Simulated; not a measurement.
# NiAgO2: parallel and opposed starts

A self-consistent run ends on one state, which hangs on the start. Several orders of NiAgO2 are therefore started and their energies compared.

Program: an electronic-structure code. Level of theory: PBEsol with U = 6 eV on Ni d; plane-wave spin-polarised DFT, collinear, default PAW files, self-consistent single point. Results are calculated unless marked as measured.

### 1. The starting structure

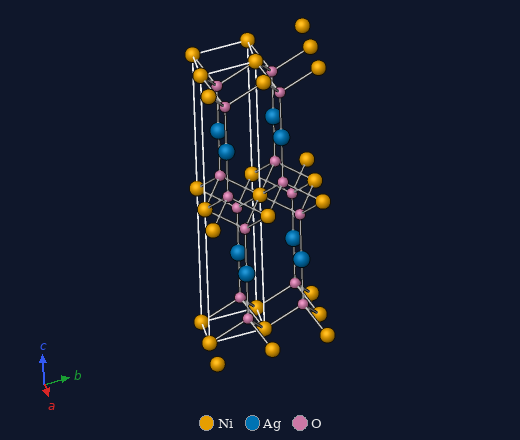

The starting structure, seen slightly off an axis (nickel orange, silver blue, oxygen pink). 2×2×1 cells are drawn. Bonds to atoms that aren't drawn are left out. Some periodic images of atoms are drawn too.

Coordinates:

```cif
data_structure
_symmetry_space_group_name_H-M 'P6_3/mmc'
_symmetry_Int_Tables_number 194
_cell_length_a 2.9992
_cell_length_b 2.9992
_cell_length_c 12.3151
_cell_angle_alpha 90.000
_cell_angle_beta 90.000
_cell_angle_gamma 120.000
_cell_volume 95.93
loop_
_atom_site_label
_atom_site_type_symbol
_atom_site_symmetry_multiplicity
_atom_site_Wyckoff_symbol
_atom_site_fract_x
_atom_site_fract_y
_atom_site_fract_z
_atom_site_occupancy
Ni1 Ni 2 a 0.00000 0.00000 0.50000 1
Ag1 Ag 2 c 0.66667 0.33333 0.75000 1
O1 O 4 f 0.33333 0.66667 0.41806 1
```

### 2. Start 1: ferro ++

A self-consistent run from these starting moments shows which magnetic state they lead to.

All moments start parallel, the simplest order.

input.yaml reads:

```yaml
crystal:
  lattice:
    - [2.9991629743, 0.0, 0.0]
    - [-1.4995814871, 2.5973513258, 0.0]
    - [0.0, 0.0, 12.315127]
  atoms:
    - { symbol: Ni, position: [0.0, 0.0, 0.5], spin: 2.0 }
    - { symbol: Ni, position: [0.0, 0.0, 0.0], spin: 2.0 }
    - { symbol: Ag, position: [0.66666667, 0.33333333, 0.75] }
    - { symbol: Ag, position: [0.33333333, 0.66666667, 0.25] }
    - { symbol: O, position: [0.33333333, 0.66666667, 0.418062] }
    - { symbol: O, position: [0.66666667, 0.33333333, 0.918062] }
    - { symbol: O, position: [0.66666667, 0.33333333, 0.581938] }
    - { symbol: O, position: [0.33333333, 0.66666667, 0.081938] }
magnetization:
  spin_polarized: true
kpoints:
  mp_grid: { grid: [12, 12, 4] }
hamiltonian:
  xc: pbesol
  hubbard: { sites: [{ species: Ni, l: d, u_eff: 6.0 }] }
scf:
  occupations: { method: fermi_dirac, width: 0.1 }
checkpoint:
  write: ground.run
  compress: false
  write_wavefunctions: false
  write_every: 100000
```

On the command line:

```sh
$ dft run input.yaml --threads 8 --pin off --max-ram 15360MiB --backend cpu --events-out ev --progress --plain --runs-dir out
```

Numbers of over 12 decimals in the logs are rounded to 6 here.

The program printed:

```text
Ni: projections on atomic orbitals take those of the free atom [Ne] 3s2 3p6 3d8 4s2, of charge +0.00 (hamiltonian.pseudopotentials.projection_atoms); the dataset's partial waves leave at most 1.6e-6 of an orbital's norm unspanned inside its sphere
Ag: projections on atomic orbitals take those of the free atom [Ar 3d10] 4s2 4p6 4d10 5s1, of charge +0.00 (hamiltonian.pseudopotentials.projection_atoms); the dataset's partial waves leave at most 1.2e-5 of an orbital's norm unspanned inside its sphere
O: projections on atomic orbitals take those of the free atom [He] 2s2 2p4, of charge +0.00 (hamiltonian.pseudopotentials.projection_atoms); the dataset's partial waves leave at most 1.9e-8 of an orbital's norm unspanned inside its sphere
Engine: dft, aarch64-unknown-linux-gnu
Pseudopotentials: kind: paw
Pseudopotential: Ni, paw, valence charge 18, recommended cutoff 420 eV (normal), Ni.paw
Pseudopotential: Ag, paw, valence charge 19, recommended cutoff 420 eV (normal), Ag.paw
Pseudopotential: O, paw, valence charge 6, recommended cutoff 420 eV (normal), O.paw
Functional definition: PBEsol
  exchange = pbesol_x
  correlation = pbesol_c
Crystal: 8 atoms, lattice volume = 95.933 Å³
Basis set: ecut = 420 eV, 1817 PW (Γ)
Bands: 62, of which v1, the nominal top of the filled ones, is band 49 counted from 1 (48 counted from 0)
Symmetry: 24 space group operations
Space group: P63/mmc (ITA 194), of the structure as read, at distance tolerance 4.6e-5 Å
Magnetic group: BNS 194.263 (UNI 1493), of the structure as read, at distance tolerance 4.6e-5 Å
k-points: 57 of 576
Non-local potential: Ni, projectors of the file, l = 0: 3, l = 1: 2, l = 2: 3, l = 3: 1
Non-local potential: Ag, projectors of the file, l = 0: 3, l = 1: 2, l = 2: 2, l = 3: 1
Non-local potential: O, projectors of the file, l = 0: 2, l = 1: 2, l = 2: 1
PAW form: soft (Blöchl's): semilocal exchange-correlation on the pseudo side does not see the compensation charge
PAW frozen core: Ni, regenerated for the run's functional, and the local potential with it (the file was generated under x = pbe(κ = 0.804, μ = 0.219515), c = pbe(β = 0.066725))
PAW frozen core: Ag, regenerated for the run's functional, and the local potential with it (the file was generated under x = pbe(κ = 0.804, μ = 0.219515), c = pbe(β = 0.066725))
PAW frozen core: O, regenerated for the run's functional, and the local potential with it (the file was generated under x = pbe(κ = 0.804, μ = 0.219515), c = pbe(β = 0.066725))
PAW one-centre angular grid: Ni, 590 points (default); XC on 64 Gauss nodes
PAW one-centre angular grid: Ag, 590 points (default); XC on 64 Gauss nodes
PAW one-centre angular grid: O, 110 points (default); XC on 64 Gauss nodes
Initial density: superposition of atomic densities (chi_scale 0.1, normalization cell, long waves kept (reshape's long-wave potential 0.63 eV rms))
Starting moments: Σ|m| = 4 μB on 2 of 8 sites
Initial wavefunctions: pseudopotential atomic-orbital guess
Functional: x = pbesol(κ = 0.804, μ = 0.123457), c = pbesol(β = 0.046)
SCF iter   1: F=—  HF=-28890.541177 eV  |F-HF|=—  |Δ(HF+E_count)|=         —  Δρ=2.17e-1 (↑6.86e-2 ↓2.17e-1)  dr2=5.46e1  dr2_m=7.46e0  M=1.487 μB ∫|m|=1.527 μB  β_m=0.30  ethr=3.10e-3  ⟨swp⟩=5.4  Hψ=23266  notcnv=0  defer=73
preconditioner: auto → Kerker (q_TF=auto, 2.738 Å⁻¹)  [metal: Δε(μ)=0.007 eV  Ē_g=12.754 eV  σ=0.100 eV  W_gap=0.02  n_scr=40 (ndim 8)  ℏωp=30.8 eV  f_vac=0.002  D(μ)=4.18/eV (n_scr^D=40)]
spin=Collinear: Kerker preconditioning applied to the charge; magnetization (m = ρ↑ − ρ↓) channel mixes plain (no charge-response kernel on spin).
SCF iter   2: F=—  HF=-28885.542728 eV  |F-HF|=—  |Δ(HF+E_count)|=    5.00e0  Δρ=5.17e-2 (↑4.74e-2 ↓5.17e-2)  dr2=4.78e0  dr2_m=2.41e-1  M=2.789 μB ∫|m|=2.859 μB  β_m=0.30  ethr=3.10e-3  ⟨swp⟩=3.1  Hψ=15800  notcnv=0  defer=453
SCF iter   3: F=—  HF=-28886.106664 eV  |F-HF|=—  |Δ(HF+E_count)|=   5.64e-1  Δρ=3.87e-2 (↑2.47e-2 ↓3.87e-2)  dr2=1.21e0  dr2_m=4.66e-1  M=2.008 μB ∫|m|=2.537 μB  β_m=0.30  ethr=3.10e-3  ⟨swp⟩=2.6  Hψ=13232  notcnv=0  defer=399
SCF iter   4: F=—  HF=-28886.782798 eV  |F-HF|=—  |Δ(HF+E_count)|=   6.76e-1  Δρ=2.25e-2 (↑1.29e-2 ↓2.25e-2)  dr2=4.33e-1  dr2_m=1.75e-1  M=2.007 μB ∫|m|=2.796 μB  β_m=1.00  ethr=1.23e-3  ⟨swp⟩=2.1  Hψ=10600  notcnv=0  defer=418
SCF iter   5: F=—  HF=-28887.290974 eV  |F-HF|=—  |Δ(HF+E_count)|=   5.08e-1  Δρ=1.24e-2 (↑3.89e-3 ↓1.24e-2)  dr2=3.88e-1  dr2_m=2.70e-2  M=2.004 μB ∫|m|=3.053 μB  β_m=1.00  ethr=4.42e-4  ⟨swp⟩=2.6  Hψ=12401  notcnv=0  defer=457
SCF iter   6: F=—  HF=-28887.565650 eV  |F-HF|=—  |Δ(HF+E_count)|=   2.75e-1  Δρ=7.03e-3 (↑6.85e-3 ↓7.03e-3)  dr2=1.24e-1  dr2_m=1.15e-2  M=2.005 μB ∫|m|=3.217 μB  β_m=1.00  ethr=3.95e-4  ⟨swp⟩=2.2  Hψ=9328  notcnv=0  defer=484
SCF iter   7: F=—  HF=-28887.706703 eV  |F-HF|=—  |Δ(HF+E_count)|=   1.41e-1  Δρ=7.20e-3 (↑7.20e-3 ↓4.29e-3)  dr2=7.66e-2  dr2_m=2.85e-3  M=2.009 μB ∫|m|=3.289 μB  β_m=1.00  ethr=1.27e-4  ⟨swp⟩=2.0  Hψ=11391  notcnv=0  defer=505
SCF iter   8: F=—  HF=-28887.806135 eV  |F-HF|=—  |Δ(HF+E_count)|=   9.94e-2  Δρ=5.14e-3 (↑5.14e-3 ↓1.77e-3)  dr2=1.74e-2  dr2_m=5.51e-3  M=2.010 μB ∫|m|=3.394 μB  β_m=1.00  ethr=7.82e-5  ⟨swp⟩=1.5  Hψ=7712  notcnv=0  defer=502
SCF iter   9: F=—  HF=-28887.869398 eV  |F-HF|=—  |Δ(HF+E_count)|=   6.33e-2  Δρ=2.35e-3 (↑2.35e-3 ↓1.76e-3)  dr2=1.86e-3  dr2_m=3.22e-3  M=2.009 μB ∫|m|=3.482 μB  β_m=1.00  ethr=1.77e-5  ⟨swp⟩=2.0  Hψ=11830  notcnv=0  defer=502
SCF iter  10: F=—  HF=-28887.909180 eV  |F-HF|=—  |Δ(HF+E_count)|=   3.98e-2  Δρ=3.24e-3 (↑3.56e-4 ↓3.24e-3)  dr2=7.49e-3  dr2_m=2.36e-3  M=2.010 μB ∫|m|=3.564 μB  β_m=0.30  ethr=1.89e-6  ⟨swp⟩=2.2  Hψ=11105  notcnv=0  defer=502
[...]
spin-set hold released at iteration 10 (site moments contracting): the magnetisation degrees of freedom join the quasi-Newton model from the next iteration; the mixer history was flushed
[...]
SCF iter  13: F=—  HF=-28887.991972 eV  |F-HF|=—  |Δ(HF+E_count)|=   5.34e-3  Δρ=2.54e-3 (↑1.04e-3 ↓2.54e-3)  dr2=9.29e-3  dr2_m=6.13e-4  M=2.013 μB ∫|m|=3.855 μB  β_m=0.61  ethr=1.36e-6  ⟨swp⟩=2.0  Hψ=13609  notcnv=0  defer=505
SCF iter  14: F=—  HF=-28887.990350 eV  |F-HF|=—  |Δ(HF+E_count)|=   1.62e-3  Δρ=5.28e-4 (↑5.28e-4 ↓3.05e-4)  dr2=3.12e-4  dr2_m=2.56e-5  M=2.014 μB ∫|m|=3.867 μB  β_m=0.81  ethr=1.36e-6  ⟨swp⟩=2.0  Hψ=12459  notcnv=0  defer=505
SCF iter  15: F=—  HF=-28887.990367 eV  |F-HF|=—  |Δ(HF+E_count)|=   1.72e-5  Δρ=1.45e-4 (↑1.43e-4 ↓1.45e-4)  dr2=6.07e-5  dr2_m=1.73e-6  M=2.014 μB ∫|m|=3.873 μB  β_m=0.88  ethr=3.19e-7  ⟨swp⟩=2.4  Hψ=10178  notcnv=0  defer=509
SCF iter  16: F=—  HF=-28887.990368 eV  |F-HF|=—  |Δ(HF+E_count)|=   2.59e-7  Δρ=9.90e-5 (↑7.05e-5 ↓9.90e-5)  dr2=2.04e-5  dr2_m=1.11e-6  M=2.014 μB ∫|m|=3.875 μB  β_m=0.85  ethr=6.20e-8  ⟨swp⟩=2.0  Hψ=9792  notcnv=0  defer=509
SCF iter  17: F=—  HF=-28887.990369 eV  |F-HF|=—  |Δ(HF+E_count)|=   8.82e-7  Δρ=6.12e-5 (↑6.12e-5 ↓6.01e-5)  dr2=1.38e-5  dr2_m=3.63e-7  M=2.014 μB ∫|m|=3.876 μB  β_m=0.93  ethr=2.08e-8  ⟨swp⟩=2.1  Hψ=9708  notcnv=0  defer=509
SCF iter  18: F=—  HF=-28887.990368 eV  |F-HF|=—  |Δ(HF+E_count)|=   2.61e-7  Δρ=1.64e-5 (↑6.88e-6 ↓1.64e-5)  dr2=2.38e-7  dr2_m=6.78e-8  M=2.014 μB ∫|m|=3.876 μB  β_m=0.96  ethr=1.41e-8  ⟨swp⟩=2.2  Hψ=8435  notcnv=0  defer=509
SCF iter  19: F=—  HF=-28887.990368 eV  |F-HF|=—  |Δ(HF+E_count)|=   1.77e-7  Δρ=9.30e-6 (↑9.30e-6 ↓7.80e-6)  dr2=1.42e-7  dr2_m=1.15e-8  M=2.014 μB ∫|m|=3.876 μB  β_m=0.95  ethr=1.02e-10  ⟨swp⟩=3.0  Hψ=17415  notcnv=0
iter 20 met the thresholds in force, and the SCF goes on: an eigenvalue changes by 0.66 meV, over its tolerance of 0.50 meV (output.eigenvalues, Limitations)
SCF iter  20: F=-28887.990368 eV  HF=-28887.990368 eV  |F-HF|=2.05e-8  |Δ(HF+E_count)|=   2.89e-9  Δρ=3.50e-6 (↑2.73e-6 ↓3.50e-6)  dr2=3.18e-8  dr2_m=2.79e-9  M=2.014 μB ∫|m|=3.876 μB  β_m=0.97  ethr=1.02e-10  ⟨swp⟩=2.6  Hψ=13907  notcnv=0
SCF iter  21: F=-28887.990368 eV  HF=-28887.990368 eV  |F-HF|=3.61e-9  |Δ(HF+E_count)|=   5.16e-9  Δρ=1.39e-6 (↑1.20e-6 ↓1.39e-6)  dr2=7.40e-9  dr2_m=5.02e-10  M=2.014 μB ∫|m|=3.876 μB  ethr=3.25e-11  ⟨swp⟩=1.1  Hψ=18787  notcnv=0
SCF 1 converged in 21 iterations: F = -28887.990368 eV  dr2 = 7.40e-9
  greatest PAW one-centre occupation: 1.001 electrons in one spin orbital (limit 2), on the Ni atom at site 0 (counted from 0), in its partial waves of l = 1
SCF converged after 21 iterations
an eigenvalue changed by more than its tolerance at an iteration that met the thresholds in force, so the SCF went on 1 time: the last check found none over its tolerance
Magnetization: 2.0141 μB (50.0070 up, 47.9930 down)
Absolute magnetization: 3.8738 μB (∫|ρ↑−ρ↓|, with the PAW one-centre terms)
Spin contamination: 0.8528 ħ² per cell (⟨S²⟩ above its minimum at these occupations)
Per-site moments (μB) at R_I (Å): [(1.390001, 0.826706), (1.390001, 0.826706), (-0.104933, 0.853753), (-0.104933, 0.853753), (-0.159144, 0.826706), (-0.159144, 0.826706), (-0.159144, 0.826706), (-0.159144, 0.826706)]
Free energy (F): -28887.990368 eV
Harris-Foulkes:  -28887.990368 eV  (|F-HF|=3.61e-9)
Internal energy: -28887.890549 eV  (E = F + TS)
E sigma→0 (E₀):  -28887.940459 eV
Entropy (-TS):   -0.099819 eV (-12.477 meV/atom)
Fermi energy:    11.078722 eV
--- Per-component energies (eV) ---
  E_band       = -1460.618416
  E_kinetic    = 2290.865381
  E_local      = -14851.346704  (includes V_loc(G=0)·N_el)
  E_nonlocal   = 1634.685753
  E_hartree    = 6276.119860
  E_xc         = -818.122738
  E_vxc        = -1048.682267  (∫ρ·V_xc dr)
  E_hubbard    = 3.046759  (on-site DFT+U / exact-exchange correction)
  E_vhub       = -43.277257  (the Hubbard potential's part of the band-sum identity)
  E_paw        = -11460.000307  (= ΣΔE_a)
  E_vpaw       = -1995.109923  (= ΣTr[D̂ρ^β])
  E_aug_tail   = 0.011570  (compensation charges beyond the density's cutoff)
  E_ewald      = -11964.331331
  E_core_change = 1.181207  (= ΣΔE_core)
  E_smearing   = -0.099819  (= −TS)
  E_closure    = 0.000000  (closes the sum)
  Σ components = -28887.990368   (vs F -28887.990368, Δ=0.00e0)
Occupation matrices written to <dir>
```

The job ended after 11 s (8 threads of Arm Neoverse V2, shared host; peak memory 1 GiB).

The column dr2 measures how far the density is from self-consistency, as an energy; F and HF (Harris–Foulkes) agree once it is small.

Site moment by atom:

| atom | site moment (μB) |
| --- | --- |
| Ni1 | 1.39 |
| Ni2 | 1.39 |
| Ag3 | -0.10 |
| Ag4 | -0.10 |
| O5 | -0.16 |
| O6 | -0.16 |
| O7 | -0.16 |
| O8 | -0.16 |

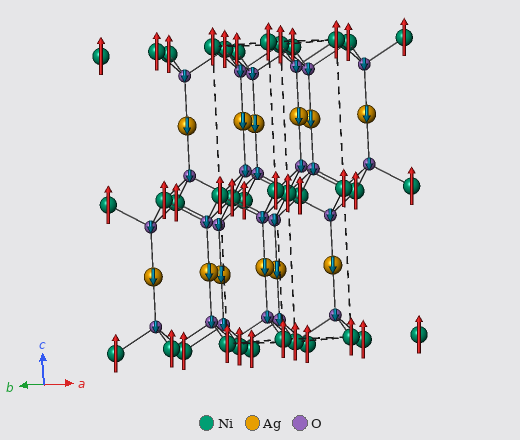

Site moment as arrows, the longest 1.39 μB. Up and down stand for the sign. Arrows give size and sign along the axis of quantisation, drawn up and down the page. Each arrow also spans its atom, so small moments look longer than they are. The two directions have two colours. Bonds to atoms that aren't drawn are left out. 2×3×1 cells are drawn. Some periodic images of atoms are drawn too.

The run ends ferromagnetic, with moments up to 1.39 μB.

(Part 1 of 3 ends here.)

[Logs and program files are shortened in this print: banners, set-up blocks, solver, clock and traceback lines can be left out without a mark of their own.]

[Logs are printed without paths, hosts, clocks, repeated set-up lines and the standing remarks that a program may print on its own settings, such as how far it seeks lower states.]

[Hosts, paths, dates, database ids (printed as entryN), source tags and the programs' standing remarks are cut or masked in the printed files.]

[Where a cell is said to come from a database of computed structures, the database is the Materials Project.]
